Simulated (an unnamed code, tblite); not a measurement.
# Si22H30 ring rod (CH30Si21): charged states by level of theory

Aim: the energy of removing and adding an electron for Si22H30 ring rod (CH30Si21), by energy differences, and how well orbital energies stand in for it.

Computed with the unnamed code, Gaussian basis. Level: as each input shows.

The runs, in order: charge +1 doublet, at the geometry of the singlet (PBE0-D4/def2-SVP, PBE-D4/def2-SVP, revPBE-D4/def2-SVP, LC-ωPBE(0.10)/def2-SVP, LC-ωPBE(0.15)/def2-SVP, LC-ωPBE(0.20)/def2-SVP, LC-ωPBE(0.30)/def2-SVP); charge +1 doublet, relaxed (PBE0-D4/def2-SVP, PBE-D4/def2-SVP); charge -1 doublet, at the geometry of the singlet (PBE0-D4/def2-SVP, PBE-D4/def2-SVP, revPBE-D4/def2-SVP, LC-ωPBE(0.10)/def2-SVP, LC-ωPBE(0.15)/def2-SVP, LC-ωPBE(0.20)/def2-SVP, LC-ωPBE(0.30)/def2-SVP); the starting singlet's energies come from earlier runs.

## (1) The geometry

The singlet was relaxed beforehand with PBE-D4/def2-SVP.

52 atoms, charge 0, spin multiplicity 1.

Atoms are counted from 1 here; the program's logs count them from 0.

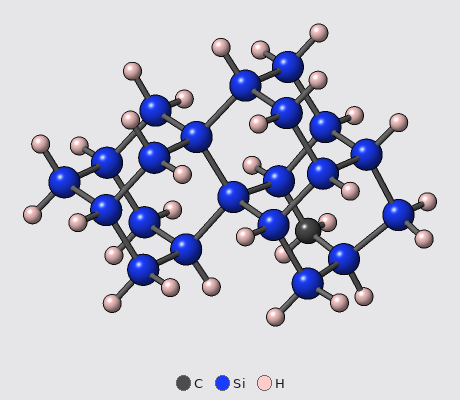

The geometry (carbon dark grey, silicon blue, hydrogen pink).

## (2) Charge +1 doublet at the fixed geometry, PBE0-D4/def2-SVP

in.yaml reads:

```yaml
crystal:
  periodic: [false, false, false]
  atoms:
    - {symbol: C, position_ang: [-2.719291, -0.266201, -2.478947]}
    - {symbol: Si, position_ang: [-3.080644, -0.361731, 2.691719]}
    - {symbol: Si, position_ang: [-0.441715, -0.354711, -5.207777]}
    - {symbol: Si, position_ang: [-0.411129, -2.996099, -2.523605]}
    - {symbol: Si, position_ang: [-0.296996, -0.343638, 0.050796]}
    - {symbol: Si, position_ang: [2.427537, -0.362590, -2.616917]}
    - {symbol: Si, position_ang: [-0.350278, -3.091778, 2.703732]}
    - {symbol: Si, position_ang: [-0.372958, -0.365498, 5.418988]}
    - {symbol: Si, position_ang: [2.357751, -0.346642, 2.745237]}
    - {symbol: Si, position_ang: [-0.317809, 2.344418, -2.665654]}
    - {symbol: Si, position_ang: [2.370485, 2.398747, 0.059931]}
    - {symbol: Si, position_ang: [-0.403776, 2.381605, 2.732999]}
    - {symbol: Si, position_ang: [-1.818916, -1.474231, -3.651449]}
    - {symbol: Si, position_ang: [-1.693809, -1.712604, 1.355531]}
    - {symbol: Si, position_ang: [-1.673828, 0.901546, -1.391009]}
    - {symbol: Si, position_ang: [-1.750025, 0.997727, 4.078929]}
    - {symbol: Si, position_ang: [1.065968, 0.979403, -3.992279]}
    - {symbol: Si, position_ang: [1.092187, -1.725390, -1.241339]}
    - {symbol: Si, position_ang: [1.008507, 1.044358, 1.416290]}
    - {symbol: Si, position_ang: [3.759193, 1.036452, -1.268685]}
    - {symbol: Si, position_ang: [0.997903, -1.732182, 4.075864]}
    - {symbol: Si, position_ang: [0.975355, 3.738269, -1.280424]}
    - {symbol: H, position_ang: [-3.401426, 0.360058, -3.095789]}
    - {symbol: H, position_ang: [-3.365768, -0.867517, -1.801278]}
    - {symbol: H, position_ang: [-3.948624, 0.500818, 1.808347]}
    - {symbol: H, position_ang: [-3.985338, -1.223417, 3.538640]}
    - {symbol: H, position_ang: [-1.265148, 0.525117, -6.117915]}
    - {symbol: H, position_ang: [0.271762, -1.377937, -6.056717]}
    - {symbol: H, position_ang: [-1.196539, -3.918922, -1.624196]}
    - {symbol: H, position_ang: [0.306273, -3.836904, -3.551142]}
    - {symbol: H, position_ang: [3.305256, -1.226259, -3.494418]}
    - {symbol: H, position_ang: [-1.205791, -3.989866, 3.563488]}
    - {symbol: H, position_ang: [0.517757, -3.962225, 1.829100]}
    - {symbol: H, position_ang: [-1.233851, -1.226016, 6.311216]}
    - {symbol: H, position_ang: [0.493123, 0.502241, 6.299239]}
    - {symbol: H, position_ang: [3.235065, -1.178511, 1.842436]}
    - {symbol: H, position_ang: [3.251932, 0.493987, 3.623961]}
    - {symbol: H, position_ang: [-1.180850, 3.181861, -3.584718]}
    - {symbol: H, position_ang: [3.215858, 3.273935, 0.957750]}
    - {symbol: H, position_ang: [-1.268427, 3.221304, 1.825353]}
    - {symbol: H, position_ang: [0.419355, 3.310172, 3.591850]}
    - {symbol: H, position_ang: [-2.856150, -2.262410, -4.418394]}
    - {symbol: H, position_ang: [-2.547251, -2.555612, 0.433785]}
    - {symbol: H, position_ang: [-2.598695, 1.732241, -0.530778]}
    - {symbol: H, position_ang: [-2.638700, 1.838273, 4.967470]}
    - {symbol: H, position_ang: [1.946258, 1.817302, -4.890565]}
    - {symbol: H, position_ang: [1.966057, -2.576543, -0.350640]}
    - {symbol: H, position_ang: [4.650911, 0.209536, -0.375209]}
    - {symbol: H, position_ang: [4.638334, 1.900599, -2.140047]}
    - {symbol: H, position_ang: [1.856694, -2.601181, 4.966487]}
    - {symbol: H, position_ang: [0.090862, 4.585028, -0.398671]}
    - {symbol: H, position_ang: [1.803351, 4.661619, -2.140567]}
basis:
  gaussian: {orbitals: def2-SVP, fitting: {mean_field: def2-universal-jkfit}}
total_charge: 1
magnetization: {spin_polarized: true, initial_magnetization: 1}
hamiltonian: {xc: pbe0, dispersion: d4}
scf: {omitted_lower_state_checks: [starts]}
output: {orbitals: {seedname: orbitals}}
```

Command:

```sh
$ dft run in.yaml --threads 2 --pin off --events-out ev --progress --plain --max-ram 32768MiB --backend cuda --devices 0, --max-vram 18GiB
```

Log (excerpt; [...] marks lines left out):

```text
Functional definition: PBE0
  name "PBE0"
  cite "Adamo & Barone, J. Chem. Phys. 110, 6158 (1999) doi:10.1063/1.478522"
  cite "Perdew, Burke & Ernzerhof, Phys. Rev. Lett. 77, 3865 (1996) doi:10.1103/PhysRevLett.77.3865"
  parent pbe
[...]
3303 factors; integrals over basis functions are off by at most 3.2e-1 eV
[...]
mean field -166831.75470243 eV, -6130.9539026893 hartree, gradient 1.6e-6 eV, S^2 0.754142; 0 other end points of the search recorded, 0 dependent functions left out
reference -166831.75476829 eV, -6130.9539051097 hartree; 165, 164 occupied and 377, 378 virtual orbitals, 3303 factors
Total energy: -166835.06973734 eV, -6131.0757279753 hartree
Checks for a lower state left out: starts
```

Wall time 16 s (1 × H100 (card shared with other runs) with 2 threads of AMD EPYC 7R13, shared host); peak host memory 1.3 GiB.

HOMO -10.05 eV, LUMO -9.14 eV (over both spins); ⟨S²⟩ 0.754 (pure: 0.75).

## (3) Charge +1 doublet at the fixed geometry, PBE-D4/def2-SVP

start.molden holds the orbitals of an earlier run on this state, given as this run's starting guess.

in.yaml: that of step 2 with these lines changed.

```diff
@@ -56,6 +56,6 @@
 basis:
-  gaussian: {orbitals: def2-SVP, fitting: {mean_field: def2-universal-jkfit}}
+  gaussian: {orbitals: def2-SVP, fitting: {mean_field: def2-universal-jkfit}, initial_orbitals: start.molden}
 total_charge: 1
 magnetization: {spin_polarized: true, initial_magnetization: 1}
-hamiltonian: {xc: pbe0, dispersion: d4}
+hamiltonian: {xc: pbe, dispersion: d4}
 scf: {omitted_lower_state_checks: [starts]}
```

Same command.

Log (excerpt; [...] marks lines left out):

```text
Functional definition: PBE
  name "PBE"
  cite "Perdew, Burke & Ernzerhof, Phys. Rev. Lett. 77, 3865 (1996) doi:10.1103/PhysRevLett.77.3865"
  parent pbe
[...]
3303 factors; integrals over basis functions are off by at most 3.2e-1 eV
[...]
mean field -166814.66408798 eV, -6130.3258341928 hartree, gradient 2.6e-6 eV, S^2 0.750869; 0 other end points of the search recorded, 0 dependent functions left out
reference -166814.66417549 eV, -6130.3258374089 hartree; 165, 164 occupied and 377, 378 virtual orbitals, 3303 factors
Total energy: -166818.30201580 eV, -6130.4595255743 hartree
Checks for a lower state left out: starts
```

Wall time 9.5 s (1 × H100 (card shared with other runs) with 2 threads of AMD EPYC 7R13, shared host); peak host memory 1.3 GiB.

HOMO -9.14 eV, LUMO -9.09 eV (over both spins); ⟨S²⟩ 0.751 (pure: 0.75).

## (4) Charge +1 doublet at the fixed geometry, revPBE-D4/def2-SVP

in.yaml: that of step 3 with these lines changed.

```diff
@@ -59,3 +59,3 @@
 magnetization: {spin_polarized: true, initial_magnetization: 1}
-hamiltonian: {xc: pbe, dispersion: d4}
+hamiltonian: {xc: {name: revPBE}, dispersion: d4}
 scf: {omitted_lower_state_checks: [starts]}
```

Same command.

Log (excerpt; [...] marks lines left out):

```text
Functional definition: revPBE
  name "revPBE"
  cite "Zhang & Yang, Phys. Rev. Lett. 80, 890 (1998) doi:10.1103/PhysRevLett.80.890"
  cite "Perdew, Burke & Ernzerhof, Phys. Rev. Lett. 77, 3865 (1996) doi:10.1103/PhysRevLett.77.3865"
[...]
3303 factors; integrals over basis functions are off by at most 3.2e-1 eV
[...]
mean field -166866.78135254 eV, -6132.2411083392 hartree, gradient 2.1e-6 eV, S^2 0.750955; 0 other end points of the search recorded, 0 dependent functions left out
reference -166866.78146138 eV, -6132.2411123390 hartree; 165, 164 occupied and 377, 378 virtual orbitals, 3303 factors
Total energy: -166874.23645167 eV, -6132.5150781790 hartree
Checks for a lower state left out: starts
```

Run time: 9 s. Hardware: 1 × H100 (card shared with other runs) with 2 threads of AMD EPYC 7R13, shared host; peak host memory 1.3 GiB.

Report: HOMO -9.12 eV, LUMO -9.08 eV (over both spins); ⟨S²⟩ 0.751 (pure: 0.75).

## (5) Charge +1 doublet at the fixed geometry, LC-ωPBE(0.10)/def2-SVP

in.yaml: that of step 4 with these lines changed.

```diff
@@ -59,3 +59,3 @@
 magnetization: {spin_polarized: true, initial_magnetization: 1}
-hamiltonian: {xc: {name: revPBE}, dispersion: d4}
+hamiltonian: {xc: {name: LC-wPBE, parameters: {omega: 0.1/bohr}}}
 scf: {omitted_lower_state_checks: [starts]}
```

Same command.

Log (excerpt; [...] marks lines left out):

```text
Functional definition: LC-wPBE
  name "LC-wPBE"
  cite "Vydrov & Scuseria, J. Chem. Phys. 125, 234109 (2006) doi:10.1063/1.2409292"
  cite "Heyd & Scuseria, J. Chem. Phys. 120, 7274 (2004) doi:10.1063/1.1668634"
  cite "Ernzerhof & Perdew, J. Chem. Phys. 109, 3313 (1998) doi:10.1063/1.476928"
  cite "Perdew, Burke & Ernzerhof, Phys. Rev. Lett. 77, 3865 (1996) doi:10.1103/PhysRevLett.77.3865"
  parent pbe
[...]
  with omega = 0.1/bohr from the input
[...]
3303 factors; integrals over basis functions are off by at most 3.2e-1 eV
3303 factors; integrals over basis functions are off by at most 1.8e-7 eV
[...]
mean field -166829.32265073 eV, -6130.8645264379 hartree, gradient 3.6e-6 eV, S^2 0.752033; 0 other end points of the search recorded, 0 dependent functions left out
reference -166829.32265104 eV, -6130.8645264494 hartree; 165, 164 occupied and 377, 378 virtual orbitals, 3303 factors
Total energy: -166829.32265104 eV, -6130.8645264494 hartree
Checks for a lower state left out: starts
```

It took 15 s on 1 × H100 (card shared with other runs) with 2 threads of AMD EPYC 7R13, shared host; peak host memory 1.4 GiB.

HOMO -10.45 eV, LUMO -8.12 eV (over both spins); ⟨S²⟩ 0.752 (pure: 0.75).

## (6) Charge +1 doublet at the fixed geometry, LC-ωPBE(0.15)/def2-SVP

in.yaml: that of step 5 with these lines changed.

```diff
@@ -59,3 +59,3 @@
 magnetization: {spin_polarized: true, initial_magnetization: 1}
-hamiltonian: {xc: {name: LC-wPBE, parameters: {omega: 0.1/bohr}}}
+hamiltonian: {xc: {name: LC-wPBE, parameters: {omega: 0.15/bohr}}}
 scf: {omitted_lower_state_checks: [starts]}
```

Launched as before.

Log (excerpt; [...] marks lines left out):

```text
Functional definition: LC-wPBE
  name "LC-wPBE"
  cite "Vydrov & Scuseria, J. Chem. Phys. 125, 234109 (2006) doi:10.1063/1.2409292"
  cite "Heyd & Scuseria, J. Chem. Phys. 120, 7274 (2004) doi:10.1063/1.1668634"
  cite "Ernzerhof & Perdew, J. Chem. Phys. 109, 3313 (1998) doi:10.1063/1.476928"
  cite "Perdew, Burke & Ernzerhof, Phys. Rev. Lett. 77, 3865 (1996) doi:10.1103/PhysRevLett.77.3865"
  parent pbe
[...]
  with omega = 0.15/bohr from the input
[...]
3303 factors; integrals over basis functions are off by at most 3.2e-1 eV
3303 factors; integrals over basis functions are off by at most 2.2e-7 eV
[...]
mean field -166831.46214378 eV, -6130.9431513573 hartree, gradient 4.8e-6 eV, S^2 0.754198; 0 other end points of the search recorded, 0 dependent functions left out
reference -166831.46214389 eV, -6130.9431513616 hartree; 165, 164 occupied and 377, 378 virtual orbitals, 3303 factors
Total energy: -166831.46214389 eV, -6130.9431513616 hartree
Checks for a lower state left out: starts
```

It took 20 s on 1 × H100 (card shared with other runs) with 2 threads of AMD EPYC 7R13, shared host; peak host memory 1.3 GiB.

From the report: HOMO -10.91 eV, LUMO -8.02 eV (over both spins); ⟨S²⟩ 0.754 (pure: 0.75).

## (7) Charge +1 doublet at the fixed geometry, LC-ωPBE(0.20)/def2-SVP

in.yaml: that of step 6 with these lines changed.

```diff
@@ -59,3 +59,3 @@
 magnetization: {spin_polarized: true, initial_magnetization: 1}
-hamiltonian: {xc: {name: LC-wPBE, parameters: {omega: 0.15/bohr}}}
+hamiltonian: {xc: {name: LC-wPBE, parameters: {omega: 0.2/bohr}}}
 scf: {omitted_lower_state_checks: [starts]}
```

Launched as before.

Log (excerpt; [...] marks lines left out):

```text
Functional definition: LC-wPBE
  name "LC-wPBE"
  cite "Vydrov & Scuseria, J. Chem. Phys. 125, 234109 (2006) doi:10.1063/1.2409292"
  cite "Heyd & Scuseria, J. Chem. Phys. 120, 7274 (2004) doi:10.1063/1.1668634"
  cite "Ernzerhof & Perdew, J. Chem. Phys. 109, 3313 (1998) doi:10.1063/1.476928"
  cite "Perdew, Burke & Ernzerhof, Phys. Rev. Lett. 77, 3865 (1996) doi:10.1103/PhysRevLett.77.3865"
  parent pbe
[...]
  with omega = 0.2/bohr from the input
[...]
3303 factors; integrals over basis functions are off by at most 3.2e-1 eV
3303 factors; integrals over basis functions are off by at most 2.5e-7 eV
[...]
mean field -166834.02021657 eV, -6131.0371587986 hartree, gradient 6.3e-6 eV, S^2 0.756904; 0 other end points of the search recorded, 0 dependent functions left out
reference -166834.02021664 eV, -6131.0371588010 hartree; 165, 164 occupied and 377, 378 virtual orbitals, 3303 factors
Total energy: -166834.02021664 eV, -6131.0371588010 hartree
Checks for a lower state left out: starts
```

Wall time 17 s (1 × H100 (card shared with other runs) with 2 threads of AMD EPYC 7R13, shared host); peak host memory 1.3 GiB.

From the report: HOMO -11.32 eV, LUMO -8.01 eV (over both spins); ⟨S²⟩ 0.757 (pure: 0.75).

## (8) Charge +1 doublet at the fixed geometry, LC-ωPBE(0.30)/def2-SVP

in.yaml: that of step 7 with these lines changed.

```diff
@@ -59,3 +59,3 @@
 magnetization: {spin_polarized: true, initial_magnetization: 1}
-hamiltonian: {xc: {name: LC-wPBE, parameters: {omega: 0.2/bohr}}}
+hamiltonian: {xc: {name: LC-wPBE, parameters: {omega: 0.3/bohr}}}
 scf: {omitted_lower_state_checks: [starts]}
```

The command is unchanged.

Log (excerpt; [...] marks lines left out):

```text
Functional definition: LC-wPBE
  name "LC-wPBE"
  cite "Vydrov & Scuseria, J. Chem. Phys. 125, 234109 (2006) doi:10.1063/1.2409292"
  cite "Heyd & Scuseria, J. Chem. Phys. 120, 7274 (2004) doi:10.1063/1.1668634"
  cite "Ernzerhof & Perdew, J. Chem. Phys. 109, 3313 (1998) doi:10.1063/1.476928"
  cite "Perdew, Burke & Ernzerhof, Phys. Rev. Lett. 77, 3865 (1996) doi:10.1103/PhysRevLett.77.3865"
  parent pbe
[...]
  with omega = 0.3/bohr from the input
[...]
3303 factors; integrals over basis functions are off by at most 3.2e-1 eV
3303 factors; integrals over basis functions are off by at most 3.4e-7 eV
[...]
mean field -166840.01082977 eV, -6131.2573097729 hartree, gradient 6.8e-6 eV, S^2 0.764377; 0 other end points of the search recorded, 0 dependent functions left out
reference -166840.01082980 eV, -6131.2573097739 hartree; 165, 164 occupied and 377, 378 virtual orbitals, 3303 factors
Total energy: -166840.01082980 eV, -6131.2573097739 hartree
Checks for a lower state left out: starts
```

Wall time 15 s (1 × H100 (card shared with other runs) with 2 threads of AMD EPYC 7R13, shared host); peak host memory 1.3 GiB.

HOMO -11.94 eV, LUMO -7.98 eV (over both spins); ⟨S²⟩ 0.764 (pure: 0.75).

## (9) Vertical ionisation energy

Charged state less starting state, singlet to doublet; the starting state's energies are those of its earlier runs.

| level | vertical ionisation energy (eV) | time |
| --- | --- | --- |
| PBE-D4/def2-SVP | +7.72 | 17 s |
| revPBE-D4/def2-SVP | +7.81 | 16 s |
| PBE0-D4/def2-SVP | +8.21 | 25 s |

Times add the two runs; a level without a time comes out of a correlated run.

Beside −ε(HOMO) of the starting state:

| level | −ε(HOMO) (eV) | by difference (eV) | mismatch (eV) |
| --- | --- | --- | --- |
| PBE-D4/def2-SVP | 6.17 | 7.72 | -1.55 |
| revPBE-D4/def2-SVP | 6.16 | 7.81 | -1.65 |
| PBE0-D4/def2-SVP | 7.14 | 8.21 | -1.07 |

Tuning ω of LC-ωPBE, so that −ε(HOMO) meets the ionisation energy:

| ω (1/bohr) | −ε(HOMO) (eV) | by difference (eV) |
| --- | --- | --- |
| 0.1 | 7.53 | 7.83 |
| 0.15 | 8.02 | 8.03 |
| 0.2 | 8.41 | 8.22 |
| 0.3 | 9.01 | 8.55 |

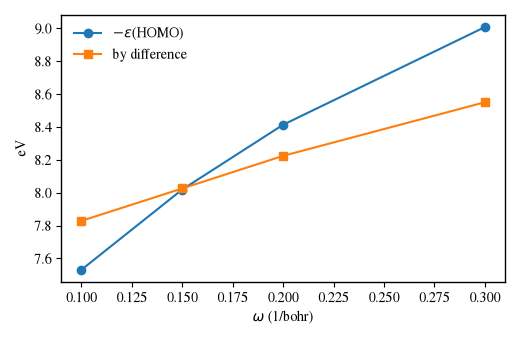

Both estimates against ω; the tuned value is where they cross.

[end of part 1 of 3]
